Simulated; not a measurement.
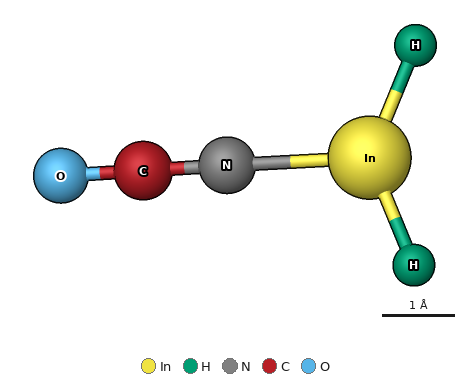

The structure (ball-and-stick view, seen at a tilt). Sticks mark near contacts.

# Single-point calculation of CH2InNO (charge +4)

CH2InNO (InH2(NCO)), charge +4, computed with RKS SPW92/def2-SVP.

Some settings of this run were made unusual or wrong on purpose. The geometry comes from this level: PBE0-D4/def2-SVP.

Log:
```
Functional definition: SPW92
  name "SPW92"
  cite "Dirac, Proc. Camb. Phil. Soc. 26, 376 (1930) doi:10.1017/S0305004100016108"
  cite "Slater, Phys. Rev. 81, 385 (1951) doi:10.1103/PhysRev.81.385"
  cite "Perdew & Wang, Phys. Rev. B 45, 13244 (1992) doi:10.1103/PhysRevB.45.13244"
  exchange = slater_x
  correlation = pw_c
these checks for a lower state are left out or cut short: starts
905 factors; their error is unknown
mean field evaluation 1: about -9143.5229 eV, gradient 3.0e2 eV
mean field evaluation 2: about -8178.0012 eV, gradient 2.9e2 eV
mean field evaluation 4: about -8781.9734 eV, gradient 3.9e2 eV
mean field evaluation 8: about -9637.6641 eV, gradient 5.7e1 eV
mean field evaluation 16: about -9651.0441 eV, gradient 5.9e-4 eV
mean field -9651.04410728 eV, -354.6693292298 hartree, gradient 2.6e-6 eV, S^2 0.000000; 0 other end points of the search recorded, 0 dependent functions left out
the calculation of the forces begins
reference -9651.04413853 eV, -354.6693303783 hartree; 20, 20 occupied and 58, 58 virtual orbitals, 905 factors
Total energy: -9651.04413853 eV, -354.6693303783 hartree
Atom 0 at     0.698053     1.216346     0.004608 Å, force     0.280493     0.501441     0.012061 eV/Å
Atom 1 at     2.391517     0.980568     0.053227 Å, force     3.901817     0.461619     0.139359 eV/Å
Atom 2 at    -0.343286     2.572672    -0.030155 Å, force    -1.533338     3.631904    -0.023839 eV/Å
Atom 3 at    -0.332090    -0.551917    -0.022343 Å, force     0.525105     0.974407    -0.409462 eV/Å
Atom 4 at    -0.918543    -1.597305    -0.008312 Å, force    -2.325843    -4.060134     0.339653 eV/Å
Atom 5 at    -1.495660    -2.620364     0.002985 Å, force    -0.848233    -1.509238    -0.057772 eV/Å
Dipole moment:    -0.480430    -0.846418     0.001937 e Å
Checks for a lower state left out: starts
```

This output came from the following input.

The input:
```yaml
crystal:
  periodic: [false, false, false]
  atoms:
    - {symbol: In, position_ang: [0.698053, 1.216346, 0.004608]}
    - {symbol: H, position_ang: [2.391517, 0.980568, 0.053227]}
    - {symbol: H, position_ang: [-0.343286, 2.572672, -0.030155]}
    - {symbol: N, position_ang: [-0.332090, -0.551917, -0.022343]}
    - {symbol: C, position_ang: [-0.918543, -1.597305, -0.008312]}
    - {symbol: O, position_ang: [-1.495660, -2.620364, 0.002985]}
basis:
  gaussian: {orbitals: def2-SVP, final_grid: {core_spheres: 20, valence_spheres: 16, degree: 47}}
total_charge: 4
hamiltonian: {xc: {name: SPW92}}
scf: {omitted_lower_state_checks: [starts]}
output: {forces: true}
```

Run as:
```bash
dft run in.yaml --threads 4 --pin off --events-out ev --progress --plain --max-ram 3916MiB
```

What the run reported:

```tsv
quantity	value
outcome	converged
total energy	−9651.0441 eV
SCF solution under orbital rotations	stable
largest force (length of the vector)	4.691 eV/Å
hardware	4 threads of Arm Neoverse V1, 23 GiB of memory available, shared host
wall time	1.1 s (CPU time 3.1 s)
peak memory	0.13 GiB
```

What went wrong:

The input was spoiled on purpose: charge. The program still converged, but the numbers can't be taken as results for the intended system.
